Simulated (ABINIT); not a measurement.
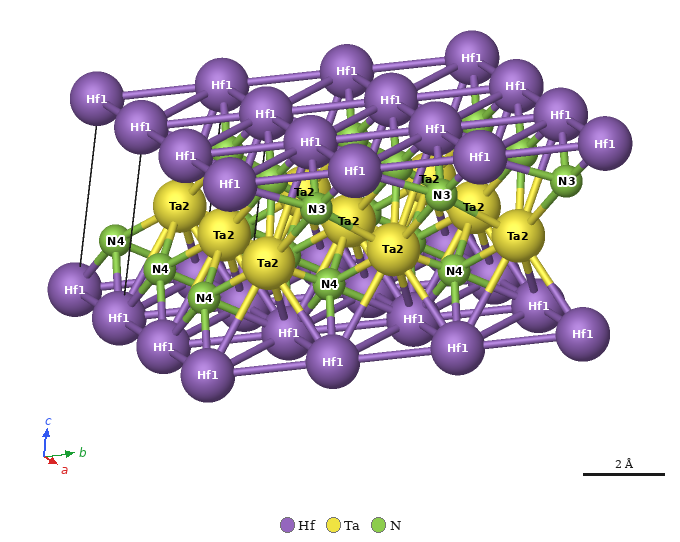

Figure 1. The structure (ball-and-stick view of the cell of the calculation, set on other vectors, repeated 3 × 3 × 1, seen slightly off an axis; atoms are numbered from 1 in the order of the input). An atom can appear more than once, as a periodic image.

**Positron calculation, with input and output: HfTaN2 (part 1 of 2)**

System: HfTaN2 (P1, 4 atoms in the cell).
Method: Kohn-Sham DFT of a periodic cell, LDA-Teter, JTH PAW LDA v2.0, no spin polarisation (ABINIT 10.8.3).

The structure derives from a Materials Project entry.

## Log
```
.Version 10.8.3 of ABINIT
 DATASET    1 : space group P1 (#  1); Bravais aP (primitive triclinic)
================================================================================
 Values of the parameters that define the memory need for DATASET  1.
     intxc =       0    ionmov =       0      iscf =      17    lmnmax =      18
     lnmax =       6     mgfft =      45  mpssoang =       3    mqgrid =    3001
     natom =       4  nloc_mem =       2    nspden =       1   nspinor =       1
    nsppol =       1      nsym =       1    n1xccc =       1    ntypat =       3
    occopt =       3   xclevel =       1
       mpw =        1503          nfft =       91125          nkpt =         172
 PAW method is used; the additional fine FFT grid is defined by:
   mgfftf=        64    nfftf =    262144
================================================================================
================================================================================

 DATASET    2 : space group P1 (#  1); Bravais aP (primitive triclinic)
================================================================================
 Values of the parameters that define the memory need for DATASET  2.
     intxc =       0    ionmov =       0      iscf =      17    lmnmax =      18
     lnmax =       6     mgfft =      45  mpssoang =       3    mqgrid =    3001
     natom =       4  nloc_mem =       2    nspden =       1   nspinor =       1
    nsppol =       1      nsym =       1    n1xccc =       1    ntypat =       3
    occopt =       2   xclevel =       1
       mpw =         746          nfft =       91125          nkpt =           1
 PAW method is used; the additional fine FFT grid is defined by:
   mgfftf=        64    nfftf =    262144
================================================================================
================================================================================

--------------------------------------------------------------------------------
------------- Echo of variables that govern the present computation ------------
--------------------------------------------------------------------------------
 -outvars: echo values of preprocessed input variables --------
            acell      1.0301546798E+01  1.0301546798E+01  1.0301546794E+01 Bohr
              amu      1.78490000E+02  1.80947900E+02  1.40067400E+01
          chkprim           0
      chksymtnons           0
             ecut      2.20000000E+01 Hartree
           getden1          0
           getden2          1
                       outvar_i_n : Printing only first  50 k-points.
           jdtset        1    2
                       outvar_i_n : Printing only first  50 k-points.
           kptopt1          1
           kptopt2          0
         kptrlatt        7    0    0      0    7    0      0    0    7
          kptrlen1     4.19678386E+01
          kptrlen2     3.00000000E+01
            natom           4
            nband1         22
            nband2          1
           ndtset           2
            ngfft          45      45      45
          ngfftdg          64      64      64
             nkpt1        172
             nkpt2          1
            nline1          4
            nline2         10
           nnsclo1          0
           nnsclo2          2
            nstep          80
             nsym           1
           ntypat           3
                       prtocc : prtvol=0, do not print more k-points.
           occopt1          3
           occopt2          2
        optforces1          2
        optforces2          0
        optstress1          1
        optstress2          0
        pawecutdg      4.40000000E+01 Hartree
          pawovlp      3.0000000000E+01
         positron1          0
         positron2          1
           prtden1          1
           prtden2          0
        prtebands           0
           prteig           0
            prtwf           0
            rprim      2.9099540380E-01  1.6800627400E-01  9.4185750880E-01
                      -2.9099540380E-01  1.6800627400E-01  9.4185750880E-01
                       0.0000000000E+00 -3.3601254810E-01  9.4185750910E-01
           shiftk1     0.00000000E+00  0.00000000E+00  0.00000000E+00
           shiftk2     5.00000000E-01  5.00000000E-01  5.00000000E-01
          spgroup           1
           toldfe1     0.00000000E+00 Hartree
           toldfe2     1.00000000E-07 Hartree
           tolsym      1.00000000E-06
           tolvrs1     1.00000000E-10
           tolvrs2     0.00000000E+00
           tsmear1     1.83746611E-03 Hartree
           tsmear2     1.00000000E-02 Hartree
            typat      1  2  3  3
           useylm           1
                       outvars : Printing only first  50 k-points.
           xangst     -2.7653548675E-02 -1.7585014587E+00  5.0946524097E+00
                       1.4372736712E-01 -4.4432726103E-02  7.4965337970E+00
                       4.8352608734E-02 -1.9341098576E-01  3.9673112841E+00
                      -1.6442642718E-01  1.6462525087E-01  1.1680642504E+01
            xcart     -5.2257633405E-02 -3.3230861489E+00  9.6274977611E+00
                       2.7160536065E-01 -8.3965683363E-02  1.4166395770E+01
                       9.1373187980E-02 -3.6549379283E-01  7.4971317831E+00
                      -3.1072091522E-01  3.1109663756E-01  2.2073215307E+01
             xred      2.0281200000E-03  1.9460680000E-02  9.7077188000E-01
                       5.2390427000E-01  4.3329977000E-01  5.0285940000E-01
                       2.3760857000E-01  2.0712750000E-01  3.2795786000E-01
                       7.3645904000E-01  8.4011205000E-01  6.9841086000E-01
            znucl       72.00000   73.00000    7.00000

================================================================================

 chkinp: Checking input parameters for consistency, jdtset=   1.

 chkinp: Checking input parameters for consistency, jdtset=   2.

================================================================================
== DATASET  1 ==================================================================

--- !DatasetInfo
iteration_state: {dtset: 1, }
dimensions: {natom: 4, nkpt: 172, mband: 22, nsppol: 1, nspinor: 1, nspden: 1, mpw: 1503, }
cutoff_energies: {ecut:  22.0, pawecutdg:  44.0, }
electrons: {nelect:   3.50000000E+01, charge:   0.00000000E+00, occopt:   3.00000000E+00, tsmear:   1.83746611E-03, }
meta: {optdriver: 0, ionmov: 0, optcell: 0, iscf: 17, paral_kgb: 0, }
...

 Exchange-correlation functional for the present dataset will be:
  LDA: new Teter (4/93) with spin-polarized option - ixc=1
  S. Goedecker, M. Teter, J. Huetter, PRB 54, 1703 (1996)

 Real(R)+Recip(G) space primitive vectors, cartesian coordinates (Bohr,Bohr^-1):
 R(1)=  2.9977028  1.7307245  9.7025892  G(1)=  0.1667944  0.0962988  0.0343551
 R(2)= -2.9977028  1.7307245  9.7025892  G(2)= -0.1667944  0.0962988  0.0343551
 R(3)=  0.0000000 -3.4614490  9.7025892  G(3)=  0.0000000 -0.1925976  0.0343551
 Unit cell volume ucvol=  3.0203370E+02 bohr^3
 Angles (23,13,12)=  3.38351175E+01  3.38351175E+01  3.38351176E+01 degrees

 Coarse grid specifications (used for wave-functions):

 getcut: wavevector=  0.0000  0.0000  0.0000  ngfft=  45  45  45
         ecut(hartree)=     22.000   => boxcut(ratio)=   2.02359

 Fine grid specifications (used for densities):

 getcut: wavevector=  0.0000  0.0000  0.0000  ngfft=  64  64  64
         ecut(hartree)=     44.000   => boxcut(ratio)=   2.08138

--- Pseudopotential description ------------------------------------------------
- pspini: atom type   1  psp file is ./Hf.LDA_PW-JTH.xml
 Pseudopotential format is: paw10
 basis_size (lnmax)=  6 (lmn_size= 18), orbitals=   0   0   1   1   2   2
 Spheres core radius: rc_sph= 2.41119446
 Shapefunction is SIN type: shapef(r)=[sin(pi*r/rshp)/(pi*r/rshp)]**2
 Radius for shape functions =  2.41119446
 Compensation charge density is not taken into account in XC energy/potential

- pspini: atom type   2  psp file is ./Ta.LDA_PW-JTH.xml
 Pseudopotential format is: paw10
 basis_size (lnmax)=  6 (lmn_size= 18), orbitals=   0   0   1   1   2   2
 Spheres core radius: rc_sph= 2.41973345
 Shapefunction is SIN type: shapef(r)=[sin(pi*r/rshp)/(pi*r/rshp)]**2
 Radius for shape functions =  2.11065461
 Compensation charge density is not taken into account in XC energy/potential

- pspini: atom type   3  psp file is ./N.LDA_PW-JTH.xml
 Pseudopotential format is: paw10
 basis_size (lnmax)=  4 (lmn_size=  8), orbitals=   0   0   1   1
 Spheres core radius: rc_sph= 1.20497474
 Shapefunction is SIN type: shapef(r)=[sin(pi*r/rshp)/(pi*r/rshp)]**2
 Radius for shape functions =  1.00243812
 Compensation charge density is not taken into account in XC energy/potential

   6.06089770E+03                                ecore*ucvol(ha*bohr**3)
--------------------------------------------------------------------------------

================================================================================

--- !BeginCycle
iteration_state: {dtset: 1, }
solver: {iscf: 17, nstep: 80, nline: 4, wfoptalg: 10, }
tolerances: {tolvrs: 1.00E-10, }
...

     iter   Etot(hartree)      deltaE(h)  residm     nres2
 ETOT  1  -125.47191025150    -1.255E+02 1.017E+01 2.652E+01
 ETOT  2  -130.03346111881    -4.562E+00 1.166E-01 3.524E+02
 ETOT  3  -129.87200596182     1.615E-01 3.711E-02 1.653E+02
 ETOT  4  -129.76082549960     1.112E-01 3.610E-02 2.584E+01
 ETOT  5  -129.76160302376    -7.775E-04 1.661E-02 3.118E+01
 ETOT  6  -129.73833266407     2.327E-02 5.951E-03 3.347E+00
 ETOT  7  -129.73867627472    -3.436E-04 7.996E-03 1.694E+00
 ETOT  8  -129.73774021420     9.361E-04 3.817E-03 2.277E-01
 ETOT  9  -129.73766638419     7.383E-05 5.331E-03 8.883E-02
 ETOT 10  -129.73760554245     6.084E-05 3.402E-03 5.635E-03
 ETOT 11  -129.73760635050    -8.080E-07 3.058E-03 5.462E-04
 ETOT 12  -129.73760646340    -1.129E-07 1.512E-03 5.216E-04
 ETOT 13  -129.73760617398     2.894E-07 1.830E-03 6.830E-05
 ETOT 14  -129.73760616144     1.253E-08 1.069E-03 1.761E-05
 ETOT 15  -129.73760614861     1.283E-08 1.885E-03 2.844E-07
 ETOT 16  -129.73760615000    -1.394E-09 1.025E-03 6.114E-07
 ETOT 17  -129.73760614969     3.160E-10 1.435E-03 2.196E-07
 ETOT 18  -129.73760614961     7.736E-11 9.401E-04 1.246E-08
 ETOT 19  -129.73760614960     4.860E-12 8.675E-04 3.117E-09
 ETOT 20  -129.73760614960     1.108E-12 6.744E-04 9.102E-10
 ETOT 21  -129.73760614960     8.527E-14 4.927E-04 4.887E-11

 At SCF step   21       nres2   =  4.89E-11 < tolvrs=  1.00E-10 =>converged.

 Cartesian components of stress tensor (hartree/bohr^3)
  sigma(1 1)= -4.01906617E-04  sigma(3 2)=  2.97523536E-05
  sigma(2 2)= -3.66755561E-04  sigma(3 1)=  6.51536910E-04
  sigma(3 3)= -4.09974133E-04  sigma(2 1)=  4.80333424E-04

--- !ResultsGS
iteration_state: {dtset: 1, }
comment   : Summary of ground state results
lattice_vectors:
- [  2.9977028,   1.7307245,   9.7025892, ]
- [ -2.9977028,   1.7307245,   9.7025892, ]
- [  0.0000000,  -3.4614490,   9.7025892, ]
lattice_lengths: [  10.30155,   10.30155,   10.30155, ]
lattice_angles: [ 33.835,  33.835,  33.835, ] # degrees, (23, 13, 12)
lattice_volume:   3.0203370E+02
convergence: {deltae:  8.527E-14, res2:  4.887E-11, residm:  4.927E-04, diffor: null, }
etotal    :  -1.29737606E+02
entropy   :   0.00000000E+00
fermie    :   1.41267781E-01
cartesian_stress_tensor: # hartree/bohr^3
- [ -4.01906617E-04,   4.80333424E-04,   6.51536910E-04, ]
- [  4.80333424E-04,  -3.66755561E-04,   2.97523536E-05, ]
- [  6.51536910E-04,   2.97523536E-05,  -4.09974133E-04, ]
pressure_GPa:   1.1559E+01
xred      :
- [  2.0281E-03,   1.9461E-02,   9.7077E-01, Hf]
- [  5.2390E-01,   4.3330E-01,   5.0286E-01, Ta]
- [  2.3761E-01,   2.0713E-01,   3.2796E-01,  N]
- [  7.3646E-01,   8.4011E-01,   6.9841E-01,  N]
cartesian_forces: # hartree/bohr
- [ -4.13512582E-03,  -4.90632518E-02,   3.15539169E-02, ]
- [ -1.18573622E-01,   6.29454301E-02,   1.14724011E-01, ]
- [ -1.03587803E-02,   6.95844416E-02,  -5.54972061E-02, ]
- [  1.33067528E-01,  -8.34666198E-02,  -9.07807217E-02, ]
force_length_stats: {min:   5.84803524E-02, max:   1.81424318E-01, mean:   1.26524749E-01, }
...

 Integrated electronic density in atomic spheres:
 ------------------------------------------------
 Atom  Sphere_radius  Integrated_density
    1        2.41119          9.87804760
    2        2.41973         11.04676702
    3        1.20497          2.57144785
    4        1.20497          2.64048669

================================================================================

 ----iterations are completed or convergence reached----

 Mean square residual over all n,k,spin=   14.128E-07; max=  49.268E-05
 reduced coordinates (array xred) for    4 atoms
       0.002028120000      0.019460680000      0.970771880000
       0.523904270000      0.433299770000      0.502859400000
       0.237608570000      0.207127500000      0.327957860000
       0.736459040000      0.840112050000      0.698410860000
 rms dE/dt=  8.2135E-01; max dE/dt=  1.4244E+00; dE/dt below (all hartree)
    1      -0.208716762584     -0.233359568723     -0.475700369290
    2      -0.866485590319     -1.577233589912     -0.894953285739
    3       0.449214720991      0.387258582059      0.779613855080
    4       0.626495957374      1.424438702505      0.592176871137

 cartesian coordinates (angstrom) at end:
    1     -0.02765354867487    -1.75850145866953     5.09465240972230
    2      0.14372736711718    -0.04443272610349     7.49653379703102
    3      0.04835260873372    -0.19341098575986     3.96731128408489
    4     -0.16442642717603     0.16462525087371    11.68064250402002

 cartesian forces (hartree/bohr) at end:
    1     -0.00413512582051    -0.04906325181798     0.03155391693036
    2     -0.11857362190134     0.06294543010118     0.11472401082551
    3     -0.01035878034089     0.06958444155731    -0.05549720607368
    4      0.13306752806274    -0.08346661984051    -0.09078072168219
 frms,max,avg= 7.9344924E-02 1.3306753E-01   2.484E-05  1.593E-05 -2.362E-05 h/b
```

Timing: the ABINIT run behind this (4 atoms in its input) needed 10 min (wall time) on one thread of Arm Neoverse V2. The command was `abinit run.abi > log 2>&1`. The host was shared, so the time is rough.
